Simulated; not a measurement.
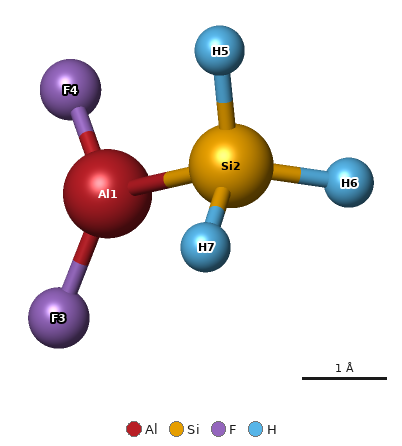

**Figure 1.** The structure as given in the input (ball-and-stick view, seen at a tilt; atoms are numbered from 1 in the order of the input). Sticks mark near contacts. Bond lengths as drawn: Al–F 1.64 Å, Al–Si 2.43 Å and H–Si 1.49 Å.

# Single-point calculation of AlSiH$_{3}$F$_{2}$

The run: single-point calculation of AlSiH$_{3}$F$_{2}$. Method and program: RKS PBE-D4/def2-TZVPP.

The geometry comes from this level: PBE0-D4/def2-TZVP.

### The input
```yaml
crystal:
  periodic: [false, false, false]
  atoms:
    - {symbol: Al, position_ang: [-1.090078, 0.563111, -0.468354]}
    - {symbol: Si, position_ang: [1.205223, 0.157659, -1.158711]}
    - {symbol: F, position_ang: [-2.288722, -0.510132, -0.803885]}
    - {symbol: F, position_ang: [-1.517834, 1.931719, 0.334791]}
    - {symbol: H, position_ang: [2.155456, 0.837539, -0.239926]}
    - {symbol: H, position_ang: [1.405500, 0.695382, -2.532162]}
    - {symbol: H, position_ang: [1.494825, -1.300260, -1.174159]}
basis:
  gaussian: {orbitals: def2-TZVPP}
hamiltonian: {xc: pbe, dispersion: d4}
```

Machine: 8 threads of Intel Xeon, 31 GiB of memory available, shared host.

Command:
```bash
dft run in.yaml --threads 8 --pin off --events-out ev --progress --plain --max-ram 19148MiB
```

### Log
```
Functional definition: PBE
  name "PBE"
  cite "Perdew, Burke & Ernzerhof, Phys. Rev. Lett. 77, 3865 (1996) doi:10.1103/PhysRevLett.77.3865"
  parent pbe
  parameter kappa = 0.804
  parameter beta = 0.06672455060314922
  exchange = pbe_x(kappa = kappa, mu = beta*pi^2/3)
  correlation = pbe_c(beta = beta)
1046 factors; their error is unknown
mean field evaluation 1: about -19945.5535 eV, gradient 5.9e1 eV
mean field evaluation 2: about -19918.9314 eV, gradient 1.5e2 eV
mean field evaluation 4: about -19950.9998 eV, gradient 5.1e0 eV
mean field evaluation 8: about -19951.0764 eV, gradient 3.8e-2 eV
mean field evaluation 16: about -19951.0551 eV, gradient 6.2e-5 eV
mean field -19951.05508503 eV, -733.1877510638 hartree, gradient 6.2e-5 eV, S^2 0.000000; 0 other end points of the search recorded, 0 dependent functions left out
reference -19951.05513137 eV, -733.1877527671 hartree; 24, 24 occupied and 164, 164 virtual orbitals, 1046 factors
Total energy: -19951.17209502 eV, -733.1920511016 hartree
```

### Summary

- outcome: converged
- total energy: −19951.1721 eV
- mean-field energy: −19951.0551 eV
- dispersion energy: −0.1170 eV
- SCF solution under orbital rotations: stable
- peak memory: 0.53 GiB

Run time: the PBE-D4/def2-TZVPP run behind this (7 atoms in its input) took 0.4 s on 8 threads of Intel Xeon 6975P-C. The machine was shared, so the time is rough. The program was a development build.
